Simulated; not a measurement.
# H_N (0) in a 72-atom cell of AlGaN2 (P3m1)

One charge state (0) of a hydrogen on a lattice site in AlGaN2 (P3m1), run in a cell of 72 host atoms with 1 N taken out and 1 H put in.

Method: plane-wave PAW DFT, PBEsol; relaxation and single points of a defect supercell.

## 1. Set-up

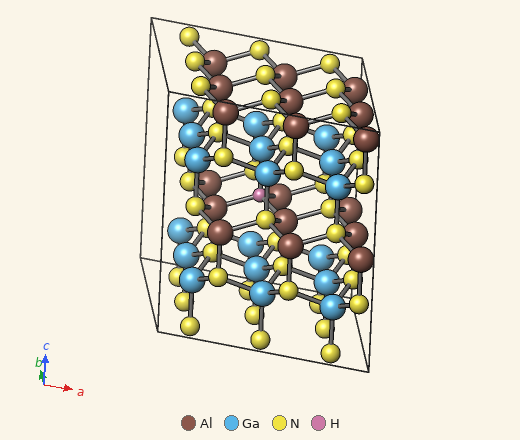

The cell as given, slightly off an axis (aluminium brown, gallium blue, nitrogen yellow, hydrogen pink). Some periodic images of atoms are drawn too.

The cell holds 72 atoms: 18 Al, 18 Ga, 35 N and 1 H. Its edges and angles: a = 9.440 Å, b = 9.440 Å, c = 10.193 Å, α = 90.0°, β = 90.0°, γ = 120.0°. It derives from AlGaN2 (space group P3m1). Nearest the centre at fractional (0.556, 0.444, 0.556): H39 at 0.00 Å, Al57 at 1.91 Å, Al33 at 1.91 Å, Al65 at 1.91 Å, Ga38 at 1.96 Å, N60 at 3.07 Å, N36 at 3.07 Å, N68 at 3.07 Å.

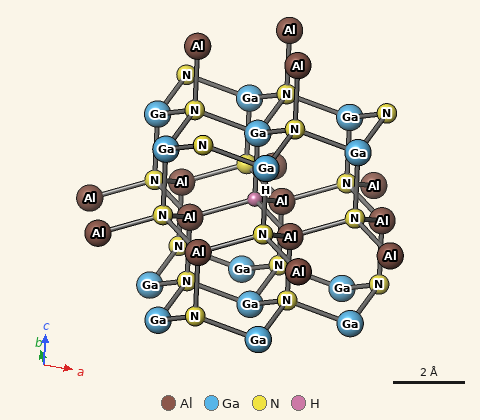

The atoms within 5 Å of the centre.

As a file:

```xyz
72
Lattice="9.4401 0.0000 0.0000 -4.7200 8.1753 0.0000 0.0000 0.0000 10.1926" Properties=species:S:1:pos:R:3 pbc="T T T"
Al    0.0000    0.0000    5.0939
Ga    1.5733    0.9084    2.5339
N     1.5733    0.9084    0.5736
N     0.0000    0.0000    3.1959
Al    0.0000    0.0000   10.1902
Ga    1.5733    0.9084    7.6302
N     1.5733    0.9084    5.6700
N     0.0000    0.0000    8.2923
Al   -1.5733    2.7251    5.0939
Ga    0.0000    3.6335    2.5339
N     0.0000    3.6335    0.5736
N    -1.5733    2.7251    3.1959
Al   -1.5733    2.7251   10.1902
Ga    0.0000    3.6335    7.6302
N     0.0000    3.6335    5.6700
N    -1.5733    2.7251    8.2923
Al   -3.1467    5.4502    5.0939
Ga   -1.5733    6.3586    2.5339
N    -1.5733    6.3586    0.5736
N    -3.1467    5.4502    3.1959
Al   -3.1467    5.4502   10.1902
Ga   -1.5733    6.3586    7.6302
N    -1.5733    6.3586    5.6700
N    -3.1467    5.4502    8.2923
Al    3.1467    0.0000    5.0939
Ga    4.7200    0.9084    2.5339
N     4.7200    0.9084    0.5736
N     3.1467    0.0000    3.1959
Al    3.1467    0.0000   10.1902
Ga    4.7200    0.9084    7.6302
N     4.7200    0.9084    5.6700
N     3.1467    0.0000    8.2923
Al    1.5733    2.7251    5.0939
Ga    3.1467    3.6335    2.5339
N     3.1467    3.6335    0.5736
N     1.5733    2.7251    3.1959
Al    1.5733    2.7251   10.1902
Ga    3.1467    3.6335    7.6302
H     3.1467    3.6335    5.6700
N     1.5733    2.7251    8.2923
Al    0.0000    5.4502    5.0939
Ga    1.5733    6.3586    2.5339
N     1.5733    6.3586    0.5736
N     0.0000    5.4502    3.1959
Al    0.0000    5.4502   10.1902
Ga    1.5733    6.3586    7.6302
N     1.5733    6.3586    5.6700
N     0.0000    5.4502    8.2923
Al    6.2934    0.0000    5.0939
Ga    7.8667    0.9084    2.5339
N     7.8667    0.9084    0.5736
N     6.2934    0.0000    3.1959
Al    6.2934    0.0000   10.1902
Ga    7.8667    0.9084    7.6302
N     7.8667    0.9084    5.6700
N     6.2934    0.0000    8.2923
Al    4.7200    2.7251    5.0939
Ga    6.2934    3.6335    2.5339
N     6.2934    3.6335    0.5736
N     4.7200    2.7251    3.1959
Al    4.7200    2.7251   10.1902
Ga    6.2934    3.6335    7.6302
N     6.2934    3.6335    5.6700
N     4.7200    2.7251    8.2923
Al    3.1467    5.4502    5.0939
Ga    4.7200    6.3586    2.5339
N     4.7200    6.3586    0.5736
N     3.1467    5.4502    3.1959
Al    3.1467    5.4502   10.1902
Ga    4.7200    6.3586    7.6302
N     4.7200    6.3586    5.6700
N     3.1467    5.4502    8.2923
```

The host's dielectric constants go in as inputs: (5.11, 5.11, 5.28) for the electrons alone, (9.11, 9.11, 10.27) with the ions, from a response run on this crystal (DFPT, PBEsol) at that run's own cell.

The cell's shortest repeat is 9.4 Å.

## 2. Relaxing the atoms, PBEsol

Each atom starts 0.05 Å or so off its site in a random direction: a symmetric start keeps its symmetry, and would miss off-centre moves and Jahn–Teller distortions. Forces are taken at one point at (¼, ¼, ¼).

q0.relax/input.yaml reads:

```yaml
crystal:
  lattice:
    - [9.44005648, 0.0, 0.0]
    - [-4.72002824, 8.17532872, 0.0]
    - [0.0, 0.0, 10.19263602]
  atoms:
    - { symbol: Al, position: [0.0, 0.0, 0.49976451] }
    - { symbol: Ga, position: [0.22222222, 0.11111111, 0.24860215] }
    - { symbol: "N", position: [0.22222222, 0.11111111, 0.05627952] }
    - { symbol: "N", position: [0.0, 0.0, 0.31355382] }
    - { symbol: Al, position: [0.0, 0.0, 0.99976451] }
    - { symbol: Ga, position: [0.22222222, 0.11111111, 0.74860215] }
    - { symbol: "N", position: [0.22222222, 0.11111111, 0.55627952] }
    - { symbol: "N", position: [0.0, 0.0, 0.81355382] }
    - { symbol: Al, position: [0.0, 0.33333333, 0.49976451] }
    - { symbol: Ga, position: [0.22222222, 0.44444444, 0.24860215] }
    - { symbol: "N", position: [0.22222222, 0.44444444, 0.05627952] }
    - { symbol: "N", position: [0.0, 0.33333333, 0.31355382] }
    - { symbol: Al, position: [0.0, 0.33333333, 0.99976451] }
    - { symbol: Ga, position: [0.22222222, 0.44444444, 0.74860215] }
    - { symbol: "N", position: [0.22222222, 0.44444444, 0.55627952] }
    - { symbol: "N", position: [0.0, 0.33333333, 0.81355382] }
    - { symbol: Al, position: [0.0, 0.66666667, 0.49976451] }
    - { symbol: Ga, position: [0.22222222, 0.77777778, 0.24860215] }
    - { symbol: "N", position: [0.22222222, 0.77777778, 0.05627952] }
    - { symbol: "N", position: [0.0, 0.66666667, 0.31355382] }
    - { symbol: Al, position: [0.0, 0.66666667, 0.99976451] }
    - { symbol: Ga, position: [0.22222222, 0.77777778, 0.74860215] }
    - { symbol: "N", position: [0.22222222, 0.77777778, 0.55627952] }
    - { symbol: "N", position: [0.0, 0.66666667, 0.81355382] }
    - { symbol: Al, position: [0.33333333, 0.0, 0.49976451] }
    - { symbol: Ga, position: [0.55555556, 0.11111111, 0.24860215] }
    - { symbol: "N", position: [0.55555556, 0.11111111, 0.05627952] }
    - { symbol: "N", position: [0.33333333, 0.0, 0.31355382] }
    - { symbol: Al, position: [0.33333333, 0.0, 0.99976451] }
    - { symbol: Ga, position: [0.55555556, 0.11111111, 0.74860215] }
    - { symbol: "N", position: [0.55555556, 0.11111111, 0.55627952] }
    - { symbol: "N", position: [0.33333333, 0.0, 0.81355382] }
    - { symbol: Al, position: [0.33333333, 0.33333333, 0.49976451] }
    - { symbol: Ga, position: [0.55555556, 0.44444444, 0.24860215] }
    - { symbol: "N", position: [0.55555556, 0.44444444, 0.05627952] }
    - { symbol: "N", position: [0.33333333, 0.33333333, 0.31355382] }
    - { symbol: Al, position: [0.33333333, 0.33333333, 0.99976451] }
    - { symbol: Ga, position: [0.55555556, 0.44444444, 0.74860215] }
    - { symbol: H, position: [0.55555556, 0.44444444, 0.55627952] }
    - { symbol: "N", position: [0.33333333, 0.33333333, 0.81355382] }
    - { symbol: Al, position: [0.33333333, 0.66666667, 0.49976451] }
    - { symbol: Ga, position: [0.55555556, 0.77777778, 0.24860215] }
    - { symbol: "N", position: [0.55555556, 0.77777778, 0.05627952] }
    - { symbol: "N", position: [0.33333333, 0.66666667, 0.31355382] }
    - { symbol: Al, position: [0.33333333, 0.66666667, 0.99976451] }
    - { symbol: Ga, position: [0.55555556, 0.77777778, 0.74860215] }
    - { symbol: "N", position: [0.55555556, 0.77777778, 0.55627952] }
    - { symbol: "N", position: [0.33333333, 0.66666667, 0.81355382] }
    - { symbol: Al, position: [0.66666667, 0.0, 0.49976451] }
    - { symbol: Ga, position: [0.88888889, 0.11111111, 0.24860215] }
    - { symbol: "N", position: [0.88888889, 0.11111111, 0.05627952] }
    - { symbol: "N", position: [0.66666667, 0.0, 0.31355382] }
    - { symbol: Al, position: [0.66666667, 0.0, 0.99976451] }
    - { symbol: Ga, position: [0.88888889, 0.11111111, 0.74860215] }
    - { symbol: "N", position: [0.88888889, 0.11111111, 0.55627952] }
    - { symbol: "N", position: [0.66666667, 0.0, 0.81355382] }
    - { symbol: Al, position: [0.66666667, 0.33333333, 0.49976451] }
    - { symbol: Ga, position: [0.88888889, 0.44444444, 0.24860215] }
    - { symbol: "N", position: [0.88888889, 0.44444444, 0.05627952] }
    - { symbol: "N", position: [0.66666667, 0.33333333, 0.31355382] }
    - { symbol: Al, position: [0.66666667, 0.33333333, 0.99976451] }
    - { symbol: Ga, position: [0.88888889, 0.44444444, 0.74860215] }
    - { symbol: "N", position: [0.88888889, 0.44444444, 0.55627952] }
    - { symbol: "N", position: [0.66666667, 0.33333333, 0.81355382] }
    - { symbol: Al, position: [0.66666667, 0.66666667, 0.49976451] }
    - { symbol: Ga, position: [0.88888889, 0.77777778, 0.24860215] }
    - { symbol: "N", position: [0.88888889, 0.77777778, 0.05627952] }
    - { symbol: "N", position: [0.66666667, 0.66666667, 0.31355382] }
    - { symbol: Al, position: [0.66666667, 0.66666667, 0.99976451] }
    - { symbol: Ga, position: [0.88888889, 0.77777778, 0.74860215] }
    - { symbol: "N", position: [0.88888889, 0.77777778, 0.55627952] }
    - { symbol: "N", position: [0.66666667, 0.66666667, 0.81355382] }
  host:
    repeats: [3, 3, 2]
    atoms:
      - { symbol: Al, position: [0.0, 0.0, 0.99952902] }
      - { symbol: Ga, position: [0.66666667, 0.33333333, 0.4972043] }
      - { symbol: "N", position: [0.66666667, 0.33333333, 0.11255905] }
      - { symbol: "N", position: [0.0, 0.0, 0.62710764] }
basis:
  ecutwfc: 420
  xc_grid: 2
hamiltonian:
  xc: pbesol
kpoints:
  mp_grid: { grid: [1, 1, 1], shift: [0.25, 0.25, 0.25] }
scf:
  occupations: { method: fixed }
  max_iter: 60
output:
  forces: true
  charged_corrections:
    epsilon: [5.11, 5.11, 5.28]
    static_epsilon: [9.11, 9.11, 10.27]
    defect_position: [0.555556, 0.444444, 0.55628]
relax:
  f_tol: 0.02
  max_steps: 80
  random_displacement: { amplitude: 0.05, seed: 7233 }
checkpoint:
  write: "../q0.relax.run"
  compress: false
  write_wavefunctions: true
  write_every: 100000
```

Run with:

```
$ dft run input.yaml --threads 4 --pin off --max-ram 7536MiB --backend cpu --events-out ev --progress --plain --runs-dir out
```

Numbers of over 12 decimals in the logs are rounded to 6 here.

Output:

```text
[... repeated set-up lines and file paths are left out, and long positions are rounded to six places ...]
Engine: dft, aarch64-unknown-linux-gnu
Pseudopotentials: kind: paw
Pseudopotential: Al, paw, valence charge 3, recommended cutoff 420 eV (normal), Al.paw
Pseudopotential: Ga, paw, valence charge 13, recommended cutoff 420 eV (normal), Ga.paw
Pseudopotential: N, paw, valence charge 5, recommended cutoff 420 eV (normal), N.paw
Pseudopotential: H, paw, valence charge 1, recommended cutoff 420 eV (normal), H.paw
Functional definition: PBEsol
  exchange = pbesol_x
  correlation = pbesol_c
Crystal: 72 atoms, lattice volume = 786.622 Å³
Basis set: ecut = 420 eV, 15335 PW (Γ), exchange–correlation on 128×128×144 points (8 copies of the dense FFT grid, shifted against one another)
Bands: 304, of which v1, the nominal top of the filled ones, is band 232 counted from 1 (231 counted from 0)
Symmetry: 1 space group operations
k-points: 1
Non-local potential: Al, projectors of the file, l = 0: 2, l = 1: 2, l = 2: 1
Non-local potential: Ga, projectors of the file, l = 0: 2, l = 1: 2, l = 2: 3, l = 3: 1
Non-local potential: N, projectors of the file, l = 0: 2, l = 1: 2, l = 2: 1
Non-local potential: H, projectors of the file, l = 0: 2, l = 1: 1
PAW form: soft (Blöchl's): semilocal exchange-correlation on the pseudo side does not see the compensation charge
PAW frozen core: Al, regenerated for the run's functional, and the local potential with it (the file was generated under x = pbe(κ = 0.804, μ = 0.219515), c = pbe(β = 0.066725))
PAW frozen core: Ga, regenerated for the run's functional, and the local potential with it (the file was generated under x = pbe(κ = 0.804, μ = 0.219515), c = pbe(β = 0.066725))
PAW frozen core: N, regenerated for the run's functional, and the local potential with it (the file was generated under x = pbe(κ = 0.804, μ = 0.219515), c = pbe(β = 0.066725))
PAW one-centre angular grid: Al, 110 points (default); XC on 64 Gauss nodes
PAW one-centre angular grid: Ga, 590 points (default); XC on 64 Gauss nodes
PAW one-centre angular grid: N, 110 points (default); XC on 64 Gauss nodes
PAW one-centre angular grid: H, 110 points (default); XC on 64 Gauss nodes
Initial density: superposition of atomic densities (neutral atoms: chi_scale 0, normalization atom), corrected by the library's trained network
Initial wavefunctions: pseudopotential atomic-orbital guess
Functional: x = pbesol(κ = 0.804, μ = 0.123457), c = pbesol(β = 0.046)
SCF iter   1: F=—  HF=-90148.693489 eV  |F-HF|=—  |Δ(HF+E_count)|=         —  Δρ=1.58e-2  dr2=2.80e0  ethr=1.77e-3  ⟨swp⟩=5.0  Hψ=1001  notcnv=0  defer=70
preconditioner: auto → Resta (q_TF=auto, 2.499 Å⁻¹)  ε∞=4.4  [insulator: Δε(μ)=0.370 eV  Ē_g=15.450 eV  n_scr=212 (ndim 8)  ℏωp=28.5 eV  f_vac=0.000  ε∞_Penn≈4.4]
SCF iter   2: F=—  HF=-90147.992583 eV  |F-HF|=—  |Δ(HF+E_count)|=   7.01e-1  Δρ=5.22e-3  dr2=3.09e-1  ethr=6.04e-4  ⟨swp⟩=2.0  Hψ=389  notcnv=0  defer=70
SCF iter   3: F=—  HF=-90147.913776 eV  |F-HF|=—  |Δ(HF+E_count)|=   7.88e-2  Δρ=2.27e-3  dr2=6.78e-2  ethr=6.67e-5  ⟨swp⟩=2.0  Hψ=379  notcnv=0  defer=70
SCF iter   4: F=—  HF=-90147.906679 eV  |F-HF|=—  |Δ(HF+E_count)|=   7.10e-3  Δρ=4.20e-3  dr2=2.79e-1  ethr=1.46e-5  ⟨swp⟩=3.0  Hψ=455  notcnv=0  defer=70  recentre
SCF iter   5: F=—  HF=-90147.902456 eV  |F-HF|=—  |Δ(HF+E_count)|=   4.22e-3  Δρ=1.49e-3  dr2=3.13e-2  ethr=1.46e-5  ⟨swp⟩=3.0  Hψ=375  notcnv=0  defer=70
SCF iter   6: F=—  HF=-90147.898171 eV  |F-HF|=—  |Δ(HF+E_count)|=   4.29e-3  Δρ=1.10e-3  dr2=1.93e-2  ethr=6.74e-6  ⟨swp⟩=2.0  Hψ=371  notcnv=0  defer=70
SCF iter   7: F=—  HF=-90147.896516 eV  |F-HF|=—  |Δ(HF+E_count)|=   1.65e-3  Δρ=3.68e-4  dr2=2.09e-3  ethr=4.15e-6  ⟨swp⟩=2.0  Hψ=346  notcnv=0  defer=69
SCF iter   8: F=—  HF=-90147.896195 eV  |F-HF|=—  |Δ(HF+E_count)|=   3.21e-4  Δρ=1.56e-4  dr2=4.02e-4  ethr=4.50e-7  ⟨swp⟩=1.0  Hψ=304  notcnv=0  defer=67
SCF iter   9: F=—  HF=-90147.896164 eV  |F-HF|=—  |Δ(HF+E_count)|=   3.16e-5  Δρ=6.49e-5  dr2=5.13e-5  ethr=8.66e-8  ⟨swp⟩=2.0  Hψ=344  notcnv=0  defer=67
SCF iter  10: F=—  HF=-90147.896163 eV  |F-HF|=—  |Δ(HF+E_count)|=   9.00e-7  Δρ=4.84e-5  dr2=3.59e-5  ethr=1.11e-8  ⟨swp⟩=2.0  Hψ=369  notcnv=0  defer=67
SCF iter  11: F=-90147.896160 eV  HF=-90147.896160 eV  |F-HF|=7.33e-7  |Δ(HF+E_count)|=   2.42e-6  Δρ=1.06e-5  dr2=1.44e-6  ethr=2.16e-9  ⟨swp⟩=2.0  Hψ=773  notcnv=0
SCF 1 converged in 11 iterations: F = -90147.896160 eV  dr2 = 1.44e-6
  greatest PAW one-centre occupation: 0.996 electrons in one spin orbital (limit 2), on the Ga atom at site 1 (counted from 0), in its partial waves of l = 2
relax step   1: F+E_penalty+E_count = -90147.89615958 eV  Δ(F+E_penalty+E_count) = +0.000e0 eV  max|allowed force component| = 1.632e0 eV/Å  Δτ_max = 0.0000 Å  (11 SCF iters, dr2 threshold 1.00e-5 eV, accepted)
[...]
relax step   2: F+E_penalty+E_count = -90149.29950076 eV  Δ(F+E_penalty+E_count) = -1.403e0 eV  max|allowed force component| = 9.799e-1 eV/Å  Δτ_max = 0.1285 Å  (7 SCF iters, dr2 threshold 1.00e-4 eV, accepted)
relax step   3: F+E_penalty+E_count = -90149.93692322 eV  Δ(F+E_penalty+E_count) = -6.374e-1 eV  max|allowed force component| = 8.511e-1 eV/Å  Δτ_max = 0.1174 Å  (6 SCF iters, dr2 threshold 6.00e-5 eV, accepted)
relax step   4: F+E_penalty+E_count = -90150.27016963 eV  Δ(F+E_penalty+E_count) = -3.332e-1 eV  max|allowed force component| = 1.153e0 eV/Å  Δτ_max = 0.1968 Å  (5 SCF iters, dr2 threshold 1.00e-4 eV, accepted)
relax step   5: F+E_penalty+E_count = -90150.62573947 eV  Δ(F+E_penalty+E_count) = -3.556e-1 eV  max|allowed force component| = 1.120e0 eV/Å  Δτ_max = 0.1948 Å  (5 SCF iters, dr2 threshold 1.00e-4 eV, accepted)
relax step   6: F+E_penalty+E_count = -90150.93343834 eV  Δ(F+E_penalty+E_count) = -3.077e-1 eV  max|allowed force component| = 5.902e-1 eV/Å  Δτ_max = 0.1944 Å  (5 SCF iters, dr2 threshold 1.00e-4 eV, accepted)
relax step   7: F+E_penalty+E_count = -90151.08252786 eV  Δ(F+E_penalty+E_count) = -1.491e-1 eV  max|allowed force component| = 2.632e-1 eV/Å  Δτ_max = 0.1949 Å  (5 SCF iters, dr2 threshold 9.68e-5 eV, accepted)
relax step   8: F+E_penalty+E_count = -90151.15593123 eV  Δ(F+E_penalty+E_count) = -7.340e-2 eV  max|allowed force component| = 1.943e-1 eV/Å  Δτ_max = 0.1900 Å  (6 SCF iters, dr2 threshold 1.38e-5 eV, accepted)
relax step   9: F+E_penalty+E_count = -90151.21384958 eV  Δ(F+E_penalty+E_count) = -5.792e-2 eV  max|allowed force component| = 2.564e-1 eV/Å  Δτ_max = 0.1951 Å  (6 SCF iters, dr2 threshold 7.50e-6 eV, accepted)
relax step  10: F+E_penalty+E_count = -90151.26737043 eV  Δ(F+E_penalty+E_count) = -5.352e-2 eV  max|allowed force component| = 2.711e-1 eV/Å  Δτ_max = 0.1951 Å  (6 SCF iters, dr2 threshold 3.58e-5 eV, accepted)
relax step  11: F+E_penalty+E_count = -90151.29601464 eV  Δ(F+E_penalty+E_count) = -2.864e-2 eV  max|allowed force component| = 2.073e-1 eV/Å  Δτ_max = 0.2000 Å  (5 SCF iters, dr2 threshold 7.35e-5 eV, accepted)
relax step  12: F+E_penalty+E_count = -90151.30791190 eV  Δ(F+E_penalty+E_count) = -1.190e-2 eV  max|allowed force component| = 7.055e-2 eV/Å  Δτ_max = 0.0552 Å  (5 SCF iters, dr2 threshold 2.51e-5 eV, accepted)
relax step  13: F+E_penalty+E_count = -90151.31029781 eV  Δ(F+E_penalty+E_count) = -2.386e-3 eV  max|allowed force component| = 5.158e-2 eV/Å  Δτ_max = 0.0446 Å  (6 SCF iters, dr2 threshold 5.77e-7 eV, accepted)
relax step  14: F+E_penalty+E_count = -90151.31056834 eV  Δ(F+E_penalty+E_count) = -2.705e-4 eV  max|allowed force component| = 2.517e-2 eV/Å  Δτ_max = 0.0094 Å  (6 SCF iters, accepted)
[...]
relax step  15: F+E_penalty+E_count = -90151.31066941 eV  Δ(F+E_penalty+E_count) = -1.011e-4 eV  max|allowed force component| = 9.802e-3 eV/Å  Δτ_max = 0.0026 Å  (5 SCF iters, accepted)
NSCF: frozen V_eff on 1 k-points
the band table was solved once a step of the walk had ended and its energy, with any forces and stress, was formed, with the checks that follow a solve (1383 applications of the Hamiltonian). They found nothing against the state; [...]
SCF converged after 5 iterations
Free energy (F): -90151.310669 eV
Harris-Foulkes:  -90151.310669 eV  (|F-HF|=8.31e-8)
Internal energy: -90151.310669 eV  (E = F + TS)
E sigma→0 (E₀):  -90151.310669 eV
Fermi energy:    9.341304 eV
--- Per-component energies (eV) ---
  E_band       = -56.071755
  E_kinetic    = 7173.879338
  E_local      = -46244.501741  (includes V_loc(G=0)·N_el)
  E_nonlocal   = 9515.100998
  E_hartree    = 21019.935134
  E_xc         = -4060.069989
  E_vxc        = -4279.319462  (∫ρ·V_xc dr)
  E_paw        = -47639.749633  (= ΣΔE_a)
  E_vpaw       = -8261.113259  (= ΣTr[D̂ρ^β])
  E_aug_tail   = 0.000859  (compensation charges beyond the density's cutoff)
  E_ewald      = -29932.767199
  E_core_change = 16.861562  (= ΣΔE_core)
  E_smearing   = -0.000000  (= −TS)
  E_closure    = 0.000000  (closes the sum)
  Σ components = -90151.310669   (vs F -90151.310669, Δ=0.00e0)
--- Forces (eV/Å), atoms counted from 1 ---
  atom   1  Al     0.00007937    -0.00099179     0.00206884
  atom   2  Ga     0.00000934    -0.00077976     0.00170889
  [... 4 atoms left out ...]
  atom   7  N     -0.00127916    -0.00224820    -0.00000875
  [... 25 atoms left out ...]
  atom  33  Al     0.00633364    -0.00136145     0.00307432
  atom  34  Ga     0.00037897    -0.00072702    -0.00045355
  [... 1 atom left out ...]
  atom  36  N      0.00031070    -0.00029773    -0.00424334
  [... 1 atom left out ...]
  atom  38  Ga     0.00344379     0.00073641    -0.00533737
  atom  39  H     -0.00029293     0.00047292     0.00007803
  [... 17 atoms left out ...]
  atom  57  Al    -0.00980212     0.00441255     0.00176605
  [... 2 atoms left out ...]
  atom  60  N      0.00074561    -0.00007735    -0.00469856
  [... 4 atoms left out ...]
  atom  65  Al     0.00302703    -0.00378269     0.00425512
  [... 2 atoms left out ...]
  atom  68  N      0.00001130     0.00010001    -0.00343660
  [... 4 atoms left out ...]
  max |Σ_I F_I| component: 9.33e-5 eV/Å
--- Band table (eV) ---
  k-point 0: bands = ["-7.0433", "-6.8176", "-6.7786", "-6.7514", [... 296 left out ...] "17.5335", "17.5735", "17.6361", "17.6820"]
--- Relaxed structure (15 steps of the walk, 15 accepted, 0 SCFs on fresh bases) ---
  F+E_penalty+E_count = -90151.31066941 eV   max|allowed force component| = 9.802e-3 eV/Å
  atoms:
    - { symbol: Al, position: [0.000820, -0.000734, 0.500727] }
    - { symbol: Ga, position: [0.221669, 0.107387, 0.246775] }
    [... 4 atoms left out ...]
    - { symbol: N, position: [0.224702, 0.113724, 0.556305] }
    [... 25 atoms left out ...]
    - { symbol: Al, position: [0.321175, 0.333306, 0.495045] }
    - { symbol: Ga, position: [0.554647, 0.445289, 0.251330] }
    [... 1 atom left out ...]
    - { symbol: N, position: [0.329401, 0.327341, 0.310310] }
    [... 1 atom left out ...]
    - { symbol: Ga, position: [0.564312, 0.436113, 0.732648] }
    - { symbol: H, position: [0.482754, 0.517235, 0.477614] }
    [... 17 atoms left out ...]
    - { symbol: Al, position: [0.667853, 0.332301, 0.512985] }
    [... 2 atoms left out ...]
    - { symbol: N, position: [0.664474, 0.335474, 0.324032] }
    [... 4 atoms left out ...]
    - { symbol: Al, position: [0.666760, 0.678771, 0.495061] }
    [... 2 atoms left out ...]
    - { symbol: N, position: [0.672667, 0.670504, 0.310283] }
    [... 4 atoms left out ...]
```

It took 2.2 min on 4 threads of Arm Neoverse V2, shared host; peak memory 1.6 GiB; 8.4 min of CPU time.

(Continued in part 2 of 2.)

[Logs are printed without paths, hosts, clocks, repeated set-up lines and the standing remarks that a program may print on its own settings, such as how far it seeks lower states.]

[Hosts, paths, dates, database ids (printed as entryN), source tags and the programs' standing remarks are cut or masked in the printed files.]

[A defect's name tells the site on which it was built; relaxed atoms can leave that site.]

[For some hosts the program warned that the k-mesh of the response run may be too coarse for force constants and the static dielectric constant; such warnings are not shown here.]
